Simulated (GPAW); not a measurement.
# Core-hole calculation of the O K edge in MgO (P6_3mc)

How does the O K edge of MgO (P6_3mc) move when the bonds are compressed or stretched?

Method: X-ray absorption from dipole matrix elements to empty bands, plane-wave PAW LDA, in GPAW 26.7.0.

**1. Starting point**

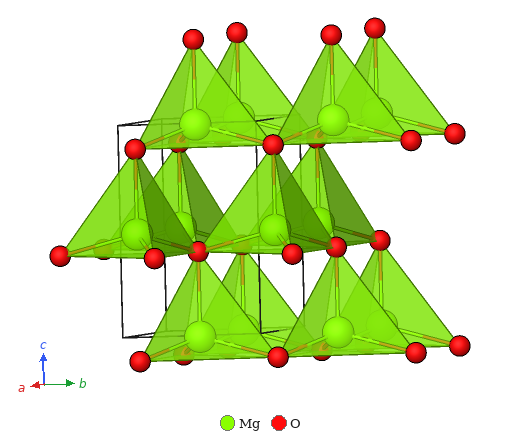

The starting structure, seen from a free direction (magnesium green, oxygen red). 2×2×1 cells are drawn. Some periodic images of atoms are drawn too.

Structure file:

```cif
data_structure
_symmetry_space_group_name_H-M 'P 1'
_symmetry_Int_Tables_number 1
_cell_length_a 3.3078
_cell_length_b 3.3078
_cell_length_c 4.9829
_cell_angle_alpha 90.000
_cell_angle_beta 90.000
_cell_angle_gamma 120.000
_cell_volume 47.22
loop_
_atom_site_label
_atom_site_type_symbol
_atom_site_fract_x
_atom_site_fract_y
_atom_site_fract_z
_atom_site_occupancy
Mg1 Mg 0.66667 0.33333 0.50216 1
Mg2 Mg 0.33333 0.66667 0.00216 1
O3 O 0.66667 0.33333 0.90244 1
O4 O 0.33333 0.66667 0.40244 1
```

**2. The field without a hole**

The ground state comes first: it tells whether the system has a gap, which decides how the excited electron is treated.

Input file scf.py:

```python
import numpy as np
from ase import Atoms
from ase.parallel import parprint, paropen
from gpaw import GPAW, PW, FermiDirac, Mixer, MixerDif, setup_paths
from gpaw.test import gen
setup_paths.insert(0, '.')
gen('O', name='nch1s', xcname='LDA', corehole=(1, 0, 0), write_xml=True)
from gpaw.mpi import world
world.barrier()

atoms = Atoms('Mg2O2',
    cell=[[3.30778699, 0, 0],
     [-1.65389349, 2.86462756, 0],
     [0, 0, 4.98288167]],
    scaled_positions=[[0.66666667, 0.33333333, 0.50215974],
     [0.33333333, 0.66666667, 0.00215974],
     [0.66666667, 0.33333333, 0.90244026],
     [0.33333333, 0.66666667, 0.40244026]],
    pbc=True)
atoms.calc = calc = GPAW(legacy_gpaw=True, mode=PW(500, force_complex_dtype=True), xc='LDA', setups={2: 'nch1s'},
    kpts={'size': (9, 9, 5), 'gamma': True}, occupations=FermiDirac(0.05),
    charge=0, mixer=Mixer(0.1, 5, 50), maxiter=150,
    convergence={'density': 0.0001, 'eigenstates': 1e-6}, txt='scf.txt')
energy = atoms.get_potential_energy() + calc.get_reference_energy()
ef = calc.get_fermi_level()
out = dict(energy=energy, fermi=ef, forces=atoms.get_forces().tolist())
parprint(f'all-electron energy {energy:.4f} eV, Fermi level {ef:.4f} eV')
ev = np.array([[calc.get_eigenvalues(k, s) for k in range(len(calc.get_ibz_k_points()))] for s in range(calc.get_number_of_spins())])
out['homo'], out['lumo'], out['counts'] = ev[ev < ef].max(), ev[ev > ef].min(), sorted(set((ev < ef).sum((0, 2)).tolist()))
out['filled'] = (ev[:, 0] < ef).sum(1).tolist()
import json
with paropen('out.json', 'w') as f:
    json.dump(out, f)
```

Started as:

```console
OMP_NUM_THREADS=1 mpirun -n 4 gpaw python scf.py
```

Numbers of over 12 decimals in the logs are rounded to 6 here.

What it wrote:

```text
Input parameters:
  convergence: {density: 0.0001,
                eigenstates: 1e-06}
  kpts: {gamma: True,
         size: (9, 9, 5)}
  maxiter: 150
  mixer: {backend: pulay,
          beta: 0.1,
          method: separate,
          nmaxold: 5,
          weight: 50}
  mode: {ecut: 500.0,
         force_complex_dtype: True,
         name: pw}
  occupations: {fixmagmom: False,
                name: fermi-dirac,
                width: 0.05}
  setups: {2: nch1s}

Initialize ...

[... PAW data sets ...]

Reference energy: -14910.276170  # eV

Spin-paired calculation

[... convergence settings ...]
Symmetries present (total): 2
  [... symmetry matrices ...]

405 k-points: 9 x 9 x 5 Monkhorst-Pack grid
115 k-points in the irreducible part of the Brillouin zone
       k-points in crystal coordinates                weights
   0:     0.00000000    0.00000000    0.00000000          1/405
   1:     0.00000000    0.00000000    0.20000000          2/405
   2:     0.00000000    0.00000000    0.40000000          2/405
   3:     0.11111111   -0.22222222    0.00000000          2/405
   4:     0.11111111   -0.22222222    0.20000000          4/405
   5:     0.11111111   -0.22222222    0.40000000          4/405
   6:     0.11111111   -0.11111111   -0.40000000          4/405
   7:     0.11111111   -0.11111111   -0.20000000          4/405
   8:     0.11111111   -0.11111111    0.00000000          4/405
   9:     0.11111111   -0.11111111    0.20000000          4/405
          ...
 114:     0.44444444    0.44444444    0.40000000          4/405

Wave functions: Plane wave expansion
  Cutoff energy: 500.000 eV
  Number of coefficients (min, max): 1167, 1215
  Pulay-stress correction: 0.000000 eV/Ang^3 (de/decut=0.000000)
  Using FFTW library
  Wavefunction extrapolation:
    Improved wavefunction reuse through dual PAW basis

Occupation numbers: Fermi-Dirac:
  width: 0.0500  # eV

Eigensolver
   Davidson(niter=2)

Densities:
  Coarse grid: 18*18*27 grid
  Fine grid: 36*36*54 grid
  Total Charge: 0.000000

Density mixing:
  Method: separate
  Backend: pulay
  Linear mixing parameter: 0.1
  old densities: 5
  Width of damping distribution: 1.1
  Damping of long wavelength oscillations: 50

[... Hamiltonian set-up ...]
Number of atoms: 4
Number of atomic orbitals: 24
Number of bands in calculation: 24
Number of valence electrons: 32
Bands to converge: occupied

... initialized

Initializing position-dependent things.

Density initialized from atomic densities
Creating initial wave functions:
  24 bands from LCAO basis set

           O

           Mg
        O

        Mg

Atomic positions and initial magnetic moments

Positions:
   0 Mg     1.653894    0.954876    2.502203    ( 0.0000,  0.0000,  0.0000)
   1 Mg    -0.000000    1.909752    0.010762    ( 0.0000,  0.0000,  0.0000)
   2 O      1.653894    0.954876    4.496753    ( 0.0000,  0.0000,  0.0000)
   3 O     -0.000000    1.909752    2.005312    ( 0.0000,  0.0000,  0.0000)

Unit cell:
           periodic     x           y           z      points  spacing
  1. axis:    yes    3.307787    0.000000    0.000000    18     0.1591
  2. axis:    yes   -1.653893    2.864628    0.000000    18     0.1591
  3. axis:    yes    0.000000    0.000000    4.982882    27     0.1846

  Lengths:   3.307787   3.307787   4.982882
  Angles:   90.000000  90.000000 120.000000

Effective grid spacing dv^(1/3) = 0.1754

iter:   1   -29.221898
iter:   2   -27.500180   -0.88  -0.96
iter:   3   -25.817420   -0.54  -1.07
iter:   4   -25.733274   -1.56  -1.39
iter:   5   -25.713010   -2.55  -1.69
iter:   6   -25.712073   -2.91  -2.73
iter:   7   -25.711161c  -4.49  -2.69
iter:   8   -25.711092c  -5.20  -3.22
iter:   9   -25.711064c  -5.69  -3.65
iter:  10   -25.711062c  -7.27c -4.24c

Converged after 10 iterations.

Dipole moment: (0.000005, -0.000003, 2.443558) |e|*Ang

Energy contributions relative to reference atoms: (reference = -14910.276170)

Kinetic:        +15.686042
Potential:      -12.737036
External:        +0.000000
XC:             -28.511911
Entropy (-ST):   -0.000000
Local:           -0.148157
SIC:             +0.000000
--------------------------
Free energy:    -25.711062
Extrapolated:   -25.711062

Showing only first 2 kpts
 Kpt  Band  Eigenvalues  Occupancy
  0    14      1.68115    2.00000
  0    15      2.13143    2.00000
  0    16      5.47857    0.00000
  0    17     10.45403    0.00000

  1    14      1.65109    2.00000
  1    15      1.65111    2.00000
  1    16      6.09599    0.00000
  1    17      9.82636    0.00000

Fermi level: 3.10513

Gap: 3.347 eV
Transition (v -> c):
  (s=0, k=0, n=15, [0.00, 0.00, 0.00]) -> (s=0, k=0, n=16, [0.00, 0.00, 0.00])
No difference between direct/indirect transitions

Forces in eV/Ang:
  0 Mg    0.00001    0.00000    0.03216
  1 Mg   -0.00001   -0.00000    0.03245
  2 O     0.00001    0.00000   -0.03881
  3 O    -0.00001   -0.00001   -0.03255
Scalar-relativistic atomic LDA calculation for O (Oxygen, Z=8)
Core hole in 1s state (1s occupation: 2.0)
300 radial gridpoints.
|------------------------------------------------|
|------------------------------------------------|
[... the atom generator's iteration count ...]

Energy contributions:
-------------------------
Kinetic:      +74.266897
XC:            -7.772280
Potential:   -141.018865
-------------------------
Total:        -74.524248

state      eigenvalue         ekin         rmax
-----------------------------------------------
1s^2.0 :   -18.772897    28.821965        0.130
2s^2.0 :    -0.872866     3.204810        0.874
2p^4.0 :    -0.337925     2.553337        0.813
-----------------------------------------------
(units: Bohr and Hartree)

Generating PAW setup
Kinetic energy of the core from tauc = 57.689706
Cutoffs:
rc(s)=1.300
rc(p)=1.130
rc(d)=1.170
rc(vbar)=1.300
rc(comp)=1.260
rc(nct)=1.300

Kinetic energy of the core states: 57.643930
Charge: 0.0
Core electrons: 2.0
Valence electrons: 6.0
Pseudo-core charge: 0.000776
Shape function alpha=6.299
Pseudo-electron charge 5.666261
state    eigenvalue         norm
--------------------------------
2s(2) :    -0.872866     1.079797
*s    :     0.127134
2p(4) :    -0.337925     0.876472
*p    :     0.662075
*d    :     0.000000
--------------------------------

Diagonalizing with gridspacing h=0.050

state   all-electron     PAW
-------------------------------
2s:      -0.872866    -0.873954
2p:      -0.337925    -0.341740
*d:                    0.050276
*f:                    0.077289
-------------------------------
all-electron energy -14935.9872 eV, Fermi level 3.1051 eV
```

The job ended after 11 s (4 MPI ranks of AMD EPYC 9B14 (Zen 4), shared host; peak memory 0.2 GiB; 44 s of CPU time).

The mesh shows a gap of 3.35 eV, so the hole is first treated in a charged cell, without the excited electron.

**3. Supercell without a hole, the energy reference**

The photon energy needs a difference of total energies, so the cell and mesh of the coming hole run are first run without a hole.

Edit scf.py of step 2 so:

```diff
@@ -10,13 +10,21 @@
 
-atoms = Atoms('Mg2O2',
-    cell=[[3.30778699, 0, 0],
-     [-1.65389349, 2.86462756, 0],
-     [0, 0, 4.98288167]],
-    scaled_positions=[[0.66666667, 0.33333333, 0.50215974],
-     [0.33333333, 0.66666667, 0.00215974],
-     [0.66666667, 0.33333333, 0.90244026],
-     [0.33333333, 0.66666667, 0.40244026]],
+atoms = Atoms('Mg6O6',
+    cell=[[4.96168048, 2.86462756, 0],
+     [0, -5.72925512, 0],
+     [1.65389349, 2.86462756, -4.98288167]],
+    scaled_positions=[[0.50071991, 0.83261342, 0.49784026],
+     [0.83405325, 0.49928009, 0.49784026],
+     [0.16738658, 0.16594675, 0.49784026],
+     [0.00071991, 0.66594675, 0.99784026],
+     [0.33405325, 0.33261342, 0.99784026],
+     [0.66738658, 0.99928009, 0.99784026],
+     [0.63414675, 0.69918658, 0.09755974],
+     [0.96748009, 0.36585325, 0.09755974],
+     [0.30081342, 0.03251991, 0.09755974],
+     [0.13414675, 0.53251991, 0.59755974],
+     [0.46748009, 0.19918658, 0.59755974],
+     [0.80081342, 0.86585325, 0.59755974]],
     pbc=True)
-atoms.calc = calc = GPAW(legacy_gpaw=True, mode=PW(500, force_complex_dtype=True), xc='LDA', setups={2: 'nch1s'},
-    kpts={'size': (9, 9, 5), 'gamma': True}, occupations=FermiDirac(0.05),
+atoms.calc = calc = GPAW(legacy_gpaw=True, mode=PW(500, force_complex_dtype=True), xc='LDA', setups={6: 'nch1s'},
+    kpts={'size': (4, 4, 4), 'gamma': True}, occupations=FermiDirac(0.02),
     charge=0, mixer=Mixer(0.1, 5, 50), maxiter=150,
```

What it wrote:

```text
Input parameters:
  convergence: {density: 0.0001,
                eigenstates: 1e-06}
  kpts: {gamma: True,
         size: (4, 4, 4)}
  maxiter: 150
  mixer: {backend: pulay,
          beta: 0.1,
          method: separate,
          nmaxold: 5,
          weight: 50}
  mode: {ecut: 500.0,
         force_complex_dtype: True,
         name: pw}
  occupations: {fixmagmom: False,
                name: fermi-dirac,
[...]
--------------------------------
2s(2) :    -0.872866     1.079797
*s    :     0.127134
2p(4) :    -0.337925     0.876472
*p    :     0.662075
*d    :     0.000000
--------------------------------

Diagonalizing with gridspacing h=0.050

state   all-electron     PAW
-------------------------------
2s:      -0.872866    -0.873954
2p:      -0.337925    -0.341740
*d:                    0.050276
*f:                    0.077289
-------------------------------
all-electron energy -44807.9661 eV, Fermi level 2.9055 eV
[key lines of the parts left out:]
Converged after 11 iterations.
Dipole moment: (1.811158, 3.136984, 7.330540) |e|*Ang
Free energy:    -77.137595
Fermi level: 2.90552
```

Wall time 27 s (4 MPI ranks); peak memory 0.3 GiB; 1.8 min of CPU time.

Reference energy: -44807.966 eV with the cores included.

(Part 1 of 4 ends here.)

[Banner, clock and machine lines of the logs are left out without a mark of their own.]

[Logs are printed without paths, hosts, clocks, repeated set-up lines and the standing remarks that a program may print on its own settings, such as how far it seeks lower states.]

[Hosts, paths, dates, database ids (printed as entryN), source tags and the programs' standing remarks are cut or masked in the printed files.]

[Lists of maxima count a maximum above −3 eV only where it reaches 4 % of the highest in the window and stands out from its surroundings by 2 % of it (1.5 % where it reaches 55 %); shoulders and weaker maxima are passed over, and of the rest the first, up to two pre-edge ones and the few strongest are named.]
